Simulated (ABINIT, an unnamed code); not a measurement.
# RbCl (Pm-3m): response to strain, field and displacements

Aim: elastic and dielectric response of RbCl (Pm-3m).

Program: ABINIT 10.8.3. Level of theory: DFT LDA, scalar-relativistic, plane waves, PseudoDojo norm-conserving pseudopotentials. Results are calculated unless marked as measured.

## 1. Starting point

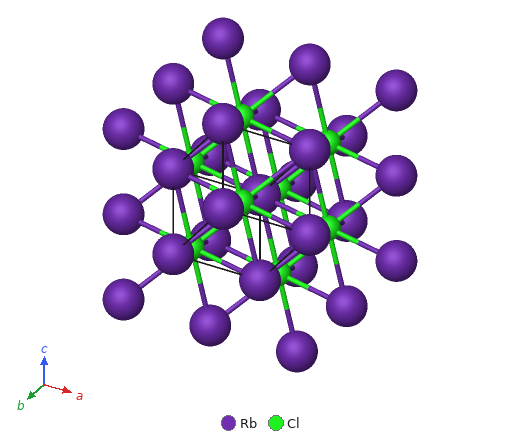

The cell as given, from a free direction (rubidium purple, chlorine green). 2×2×2 cells are drawn. Some periodic images of atoms are drawn too.

## 2. Relaxation

The harmonic expansion starts where the forces on the atoms vanish, and stress shifts the frequencies, so cell and atoms are relaxed with tight thresholds.

The starting cell comes from a relaxation made beforehand in the unnamed code (LDA, PseudoDojo NC).

Contents of relax.abi:

```
# relaxation
ionmov 2
optcell 2
dilatmx 1.08
ntime 40
tolmxf 1.0d-05
tolvrs 1.0d-14
prtwf 0
prtden 0
chksymtnons 0

# basis, mesh and filling
ecut 24.0
ecutsm 0.5
ngkpt 6 6 6
nshiftk 1
shiftk 0.0 0.0 0.0
istwfk *1
occopt 1
nband 8
nstep 100
diemac 9.0
prtebands 0
prtgsr 0
useylm 1

# cell and atoms
acell 7.153432472 7.153432472 7.153432472
rprim 
    1.0 0.0 0.0
    0.0 1.0 0.0
    0.0 0.0 1.0
ntypat 2
znucl 37 17
natom 2
typat 1 2
xred 
    0.0 0.0 0.0
    0.5 0.5 0.5
pp_dirpath "./pseudo"
pseudos "Rb.upf, Cl.upf"
```

Run with:

```sh
$ OMP_NUM_THREADS=1 mpirun -n 2 abinit relax.abi > relax.log
```

Numbers of over 12 decimals in the logs are rounded to 6 here.

relax.abo, the main output file:

```text
[banners, grids, parts of the stress and lines that vanish by symmetry left out]
- input  file    -> relax.abi
- output file    -> relax.abo
- root for input  files -> relaxi
[...]
Symmetries : space group Pm -3 m (#221); Bravais cP (primitive cubic)
[...]
mpw =        2624          nfft =       46656          nkpt =          20
[...]
== DATASET  1 ==================================================================
[...]
cutoff_energies: {ecut:  24.0, pawecutdg:  -1.0, }
[...]
ETOT  1  -43.626169874798    -4.363E+01 1.743E-01 7.059E+01
 ETOT  2  -43.651104173455    -2.493E-02 7.664E-06 3.331E+00
 ETOT  3  -43.652138107913    -1.034E-03 1.544E-05 7.581E-01
 ETOT  4  -43.652253024482    -1.149E-04 2.933E-06 1.923E-03
 ETOT  5  -43.652253527841    -5.034E-07 9.750E-09 2.560E-04
[...]
ETOT 10  -43.652253572749     2.984E-13 5.686E-17 3.902E-14
 ETOT 11  -43.652253572750    -7.390E-13 2.053E-19 1.993E-16
 At SCF step   11       vres2   =  1.99E-16 < tolvrs=  1.00E-14 =>converged.
[...]
sigma(1 1)= -9.27631676E-08  sigma(3 2)=  0.00000000E+00
  sigma(2 2)= -9.27631676E-08  sigma(3 1)=  0.00000000E+00
  sigma(3 3)= -9.27631676E-08  sigma(2 1)=  0.00000000E+00
[...]
convergence: {deltae: -7.390E-13, res2:  1.993E-16, residm:  2.053E-19, diffor: null, }
etotal    :  -4.36522536E+01
[...]
At Broyd/MD step   1, gradients are converged :
[...]
sigma(1 1)= -9.27631676E-08  sigma(3 2)=  0.00000000E+00
  sigma(2 2)= -9.27631676E-08  sigma(3 1)=  0.00000000E+00
  sigma(3 3)= -9.27631676E-08  sigma(2 1)=  0.00000000E+00
[...]
- sigma(1 1)= -2.72918661E-03  sigma(3 2)=  0.00000000E+00
- sigma(2 2)= -2.72918661E-03  sigma(3 1)=  0.00000000E+00
- sigma(3 3)= -2.72918661E-03  sigma(2 1)=  0.00000000E+00
[...]
fcart     -0.0000000000E+00 -0.0000000000E+00 -0.0000000000E+00
           strten     -9.2763167558E-08 -9.2763167554E-08 -9.2763167553E-08
================================================================================

[key lines of the parts left out:]
pressure_GPa:   2.7292E-03
Total energy (etotal) [Ha]= -4.36522535727500E+01
```

The job ended after 13 s (2 MPI ranks of Arm Neoverse N1, shared host).

Little changed from the start: no atom moved by 0.005 Å and no cell edge by 0.1 %.

This step gave:

* volume per atom: 27.12 Å³
* pressure: 0.002729 GPa

## 3. Ground state

The response is built on these wavefunctions, so the potential is converged far more tightly than an energy would need. The mesh is shifted off Γ, since shifted meshes converge sums over the zone faster. ecutsm smooths the kinetic energy at the cutoff, which the strain response needs since the basis changes with the cell.

Contents of gs.abi:

```
# ground state
tolvrs 1.0d-16
prtden 1
prtwf 1

# basis, mesh and filling
ecut 24.0
ecutsm 0.5
ngkpt 6 6 6
nshiftk 1
shiftk 0.5 0.5 0.5
istwfk *1
occopt 1
nband 8
nstep 100
diemac 9.0
prtebands 0
prtgsr 0
useylm 1

# cell and atoms
acell 7.153432472 7.153432472 7.153432472
rprim 
    1.0 0.0 0.0
    0.0 1.0 0.0
    0.0 0.0 1.0
ntypat 2
znucl 37 17
natom 2
typat 1 2
xred 
    0.0 0.0 0.0
    0.5 0.5 0.5
pp_dirpath "./pseudo"
pseudos "Rb.upf, Cl.upf"
```

Run with:

```sh
$ OMP_NUM_THREADS=1 mpirun -n 2 abinit gs.abi > gs.log
```

gs.abo, the main output file:

```text
[banners, grids, parts of the stress and lines that vanish by symmetry left out]
- input  file    -> gs.abi
- output file    -> gs.abo
- root for input  files -> gsi
[...]
Symmetries : space group Pm -3 m (#221); Bravais cP (primitive cubic)
[...]
mpw =        2070          nfft =       32768          nkpt =          10
[...]
== DATASET  1 ==================================================================
[...]
cutoff_energies: {ecut:  24.0, pawecutdg:  -1.0, }
[...]
ETOT  1  -43.599975190824    -4.360E+01 1.909E-01 3.418E+01
 ETOT  2  -43.652115731584    -5.214E-02 2.198E-05 8.778E-01
 ETOT  3  -43.652218478540    -1.027E-04 2.475E-06 1.873E-01
 ETOT  4  -43.652253315780    -3.484E-05 1.309E-06 1.219E-02
 ETOT  5  -43.652256738267    -3.422E-06 1.081E-07 2.345E-03
[...]
ETOT 13  -43.652257334141     2.487E-13 1.084E-20 1.874E-16
 ETOT 14  -43.652257334141     2.771E-13 4.006E-22 7.870E-20
 At SCF step   14       vres2   =  7.87E-20 < tolvrs=  1.00E-16 =>converged.
[...]
sigma(1 1)=  1.31007446E-07  sigma(3 2)=  0.00000000E+00
  sigma(2 2)=  1.31007446E-07  sigma(3 1)=  0.00000000E+00
  sigma(3 3)=  1.31007446E-07  sigma(2 1)=  0.00000000E+00
[...]
convergence: {deltae:  2.771E-13, res2:  7.870E-20, residm:  4.006E-22, diffor: null, }
etotal    :  -4.36522573E+01
[...]
sigma(1 1)=  1.31007446E-07  sigma(3 2)=  0.00000000E+00
  sigma(2 2)=  1.31007446E-07  sigma(3 1)=  0.00000000E+00
  sigma(3 3)=  1.31007446E-07  sigma(2 1)=  0.00000000E+00
[...]
- sigma(1 1)=  3.85437214E-03  sigma(3 2)=  0.00000000E+00
- sigma(2 2)=  3.85437214E-03  sigma(3 1)=  0.00000000E+00
- sigma(3 3)=  3.85437214E-03  sigma(2 1)=  0.00000000E+00
[...]
fcart     -0.0000000000E+00 -0.0000000000E+00 -0.0000000000E+00
           strten      1.3100744639E-07  1.3100744638E-07  1.3100744638E-07
================================================================================

[key lines of the parts left out:]
pressure_GPa:  -3.8544E-03
```

It took 6.4 s on 2 MPI ranks.

Numbers from this step:

```yaml
pressure: -0.003854 GPa
```

The cell stands at -0.0039 GPa, close enough for phonons.

## 4. The gap at rest

Empty bands on the ground state's density check that the gap assumed so far is there in this cell.

Contents of gap.abi:

```
# empty bands on the ground state's density
iscf -2
getden_filepath "gso_DEN"
tolwfr 1.0d-12
nbdbuf 2
prtwf 0

# basis, mesh and filling
ecut 24.0
ecutsm 0.5
ngkpt 6 6 6
nshiftk 1
shiftk 0.0 0.0 0.0
istwfk *1
occopt 1
nband 12
nstep 100
diemac 9.0
prtebands 0
prtgsr 0
useylm 1

# cell and atoms
acell 7.153432472 7.153432472 7.153432472
rprim 
    1.0 0.0 0.0
    0.0 1.0 0.0
    0.0 0.0 1.0
ntypat 2
znucl 37 17
natom 2
typat 1 2
xred 
    0.0 0.0 0.0
    0.5 0.5 0.5
pp_dirpath "./pseudo"
pseudos "Rb.upf, Cl.upf"
```

Run with:

```sh
$ OMP_NUM_THREADS=1 mpirun -n 2 abinit gap.abi > gap.log
```

gap.abo, the main output file:

```text
[banners, grids, parts of the stress and lines that vanish by symmetry left out]
- input  file    -> gap.abi
- output file    -> gap.abo
- root for input  files -> gapi
[...]
Symmetries : space group Pm -3 m (#221); Bravais cP (primitive cubic)
[...]
mpw =        2103          nfft =       32768          nkpt =          20
[...]
== DATASET  1 ==================================================================
[...]
cutoff_energies: {ecut:  24.0, pawecutdg:  -1.0, }
[...]
-outvars: echo values of variables after computation
            acell      7.1534324720E+00  7.1534324720E+00  7.1534324720E+00 Bohr
================================================================================
```

Wall time 8.7 s (2 MPI ranks); 17 s of CPU time.

Read from the output:

- gap on the k-mesh: 5.098 eV

In this cell the gap on the mesh is 5.1 eV, indirect (smallest direct 5.2 eV), so fixed occupations hold.

## 5. Zone-centre response

The derivative of the wavefunctions by k comes first, since the response to a field is built on it; then the field and the displacements that symmetry doesn't supply are solved at q = 0. Strain perturbations add the elastic tensor; with an inversion centre the piezoelectric one vanishes.

It reads the wavefunctions written in step 3.

Contents of dfpt_gamma.abi:

```
ndtset 2

# common to the responses
getwfk_filepath "gso_WFK"
kptopt 2
nqpt 1
qpt 0.0 0.0 0.0
asr 0
chneut 0

# d/dk
rfelfd1 2
rfdir1 1 1 1
iscf1 -3
tolwfr1 1.0d-20

# displacements, field, strain
rfphon2 1
rfatpol2 1 2
rfdir2 1 1 1
rfelfd2 3
getddk2 1
rfstrs2 3
tolvrs2 1.0d-10
prtwf2 0

# basis, mesh and filling
ecut 24.0
ecutsm 0.5
ngkpt 6 6 6
nshiftk 1
shiftk 0.5 0.5 0.5
istwfk *1
occopt 1
nband 8
nstep 100
diemac 9.0
prtebands 0
prtgsr 0
useylm 1

# cell and atoms
acell 7.153432472 7.153432472 7.153432472
rprim 
    1.0 0.0 0.0
    0.0 1.0 0.0
    0.0 0.0 1.0
ntypat 2
znucl 37 17
natom 2
typat 1 2
xred 
    0.0 0.0 0.0
    0.5 0.5 0.5
pp_dirpath "./pseudo"
pseudos "Rb.upf, Cl.upf"
```

Run with:

```sh
$ OMP_NUM_THREADS=1 mpirun -n 2 abinit dfpt_gamma.abi > dfpt_gamma.log
```

dfpt_gamma.abo, the main output file:

```text
[banners, grids, parts of the stress and lines that vanish by symmetry left out]
- input  file    -> dfpt_gamma.abi
- output file    -> dfpt_gamma.abo
- root for input  files -> dfpt_gammai
[...]
DATASET    1 : space group Pm -3 m (#221); Bravais cP (primitive cubic)
[...]
nfft =       32768          nkpt =         108
[...]
DATASET    2 : space group Pm -3 m (#221); Bravais cP (primitive cubic)
[...]
nfft =       32768          nkpt =         108
[...]
== DATASET  1 ==================================================================
[...]
cutoff_energies: {ecut:  24.0, pawecutdg:  -1.0, }
[...]
- 17.00000   7.00000  180309                  znucl, zion, pspdat
[...]
Perturbation : derivative vs k along direction   1
[...]
-ETOT  1  -12.017994079974     -1.202E+01 5.912E-01 0.000E+00
 ETOT  2  -12.047443755861     -2.945E-02 4.460E-03 0.000E+00
 ETOT  3  -12.047690595065     -2.468E-04 1.641E-05 0.000E+00
 ETOT  4  -12.047693145871     -2.551E-06 1.015E-07 0.000E+00
 ETOT  5  -12.047693174422     -2.855E-08 2.985E-09 0.000E+00
[...]
At SCF step   12   max residual=  1.00E-20 < tolwfr=  1.00E-20 =>converged.
[...]
Perturbation : derivative vs k along direction   2
[...]
-ETOT  1  -12.017621951287     -1.202E+01 3.388E-01 0.000E+00
[...]
At SCF step   12   max residual=  1.00E-20 < tolwfr=  1.00E-20 =>converged.
[...]
Perturbation : derivative vs k along direction   3
[...]
-ETOT  1  -12.017994083897     -1.202E+01 5.913E-01 0.000E+00
[...]
At SCF step   12   max residual=  1.00E-20 < tolwfr=  1.00E-20 =>converged.
[...]
1        1       0.8850575456    0.0000000000
     1        2       0.0000000000    0.0000000000
     1        3       0.0000000000    0.0000000000
     2        1       0.0000000000    0.0000000000
     2        2       0.8850575456   -0.0000000000
     2        3       0.0000000000    0.0000000000
     3        1       0.0000000000    0.0000000000
     3        2       0.0000000000    0.0000000000
     3        3       0.8850575456   -0.0000000000
[...]
== DATASET  2 ==================================================================
[...]
cutoff_energies: {ecut:  24.0, pawecutdg:  -1.0, }
[...]
Perturbation : displacement of atom   1   along direction   1
[...]
-ETOT  1   1.091019     -9.664E+02 3.790E+00 4.088E+01
[...]
At SCF step   10       vres2   =  6.32E-14 < tolvrs=  1.00E-10 =>converged.
[...]
Perturbation : displacement of atom   2   along direction   1
[...]
-ETOT  1   1.293484     -6.216E+02 1.506E+00 4.331E+02
[...]
At SCF step   10       vres2   =  8.10E-12 < tolvrs=  1.00E-10 =>converged.
[...]
Perturbation : homogeneous electric field along direction   1
[...]
-ETOT  1  -37.080221927179     -3.708E+01 9.259E-01 6.984E+03
[...]
At SCF step   10       vres2   =  1.98E-12 < tolvrs=  1.00E-10 =>converged.
[...]
-ETOT  1   7.727716     -2.947E+01 5.612E+00 8.601E+03
[...]
At SCF step   11       vres2   =  1.85E-12 < tolvrs=  1.00E-10 =>converged.
[...]
-ETOT  1   7.725785     -2.947E+01 4.128E+00 8.600E+03
[...]
-ETOT  1   7.727716     -2.947E+01 5.612E+00 8.601E+03
[...]
-ETOT  1  0.927110     -1.695E+01 7.597E-01 1.241E+03
[...]
-ETOT  1  0.927204     -1.695E+01 7.597E-01 1.241E+03
[...]
At SCF step    8       vres2   =  2.07E-11 < tolvrs=  1.00E-10 =>converged.
[...]
-ETOT  1  0.927110     -1.695E+01 7.597E-01 1.241E+03
[...]
ETOT  7  0.167550     -8.582E-11 1.047E-12 1.178E-09
 ETOT  8  0.167550     -1.425E-12 1.741E-14 1.621E-11
 At SCF step    8       vres2   =  1.62E-11 < tolvrs=  1.00E-10 =>converged.
[...]
Dielectric tensor, in cartesian coordinates,
[...]
1    4   1    4         2.9024804982        -0.0000000000
   1    4   2    4        -0.0000000000        -0.0000000000
   1    4   3    4        -0.0000000000        -0.0000000000
   2    4   1    4        -0.0000000000        -0.0000000000
   2    4   2    4         2.9024804982        -0.0000000000
   2    4   3    4        -0.0000000000        -0.0000000000
   3    4   1    4        -0.0000000000        -0.0000000000
   3    4   2    4        -0.0000000000        -0.0000000000
   3    4   3    4         2.9024804982        -0.0000000000
  Effective charges, in cartesian coordinates,
[...]
1    1   1    4         1.2342601738         0.0000000000
   2    1   1    4         0.0000000000         0.0000000000
   3    1   1    4         0.0000000000         0.0000000000
   1    2   1    4        -1.2331124514         0.0000000000
   2    2   1    4         0.0000000000         0.0000000000
[...]
Effective charges, in cartesian coordinates,
[...]
Rigid-atom elastic tensor , in cartesian coordinates,
[...]
Rigid-atom proper piezoelectric tensor, in cartesian coordinates,
[...]
2    4   2    6         0.0000000000         0.0000000000
   2    4   3    6         0.0000000000         0.0000000000
   3    4   1    5         0.0000000000         0.0000000000
   3    4   2    5         0.0000000000         0.0000000000
   3    4   3    5         0.0000000000         0.0000000000
   3    4   1    6         0.0000000000         0.0000000000
   3    4   2    6         0.0000000000         0.0000000000
   3    4   3    6         0.0000000000         0.0000000000
  Phonon wavevector (reduced coordinates) :  0.00000  0.00000  0.00000
 Phonon energies in Hartree :
[...]
Phonon frequencies in cm-1    :
- -5.255056E-01 -5.255055E-01 -5.255053E-01  1.201043E+02  1.201043E+02
-  1.201043E+02
  Phonon at Gamma, with non-analyticity in the
[...]
Phonon energies in Hartree :
[...]
Phonon frequencies in cm-1    :
- -5.255056E-01 -5.255055E-01 -5.242822E-01  1.201043E+02  1.201043E+02
-  1.827585E+02
  Phonon at Gamma, with non-analyticity in the
[...]
Phonon energies in Hartree :
[...]
Phonon frequencies in cm-1    :
- -5.255056E-01 -5.255053E-01 -5.242824E-01  1.201043E+02  1.201043E+02
-  1.827585E+02
  Phonon at Gamma, with non-analyticity in the
[...]
Phonon energies in Hartree :
[...]
Phonon frequencies in cm-1    :
- -5.255055E-01 -5.255053E-01 -5.242825E-01  1.201043E+02  1.201043E+02
-  1.827585E+02
[...]
fcart2     0.0000000000E+00  0.0000000000E+00  0.0000000000E+00
           strten2     0.0000000000E+00  0.0000000000E+00  0.0000000000E+00
================================================================================
```

Elapsed: 3 min, on 2 MPI ranks.

Numbers from this step:

* miss of the charge sum rule: 0.001148 e
* largest acoustic frequency at the zone centre before the sum rule: -0.53 cm⁻¹
* highest optical zone-centre mode (no LO-TO term): 120.1 cm⁻¹
* lowest optical zone-centre mode: 120.1 cm⁻¹
* mean high-frequency dielectric constant: 2.902
* largest Born charge in size (third of the trace): 1.234 e

Born charge (rows field, columns displacement), before the sum rule (e), principal values of the symmetric part by kind of site:

```
atom  atoms with these values    low  middle   high   mean
 Rb1                        1   1.23    1.23   1.23   1.23
 Cl2                        1  -1.23   -1.23  -1.23  -1.23
```

In full for Rb1:

```
1.23 0.00 0.00
0.00 1.23 0.00
0.00 0.00 1.23
```

High-frequency dielectric tensor:

```
2.90 0.00 0.00
0.00 2.90 0.00
0.00 0.00 2.90
```

The acoustic modes at Γ come out as far as 0.5 cm⁻¹ from zero, where they should vanish, a small numerical error; the Born charges miss their sum rule by 0.0011 e, which is good.

(Part 1 of 3 ends here.)

[Host names and launcher messages were left out of these logs when they were recorded.]

[Logs are printed without paths, hosts, clocks, repeated set-up lines and the standing remarks that a program may print on its own settings, such as how far it seeks lower states.]

[Hosts, paths, dates, database ids (printed as entryN), source tags and the programs' standing remarks are cut or masked in the printed files.]
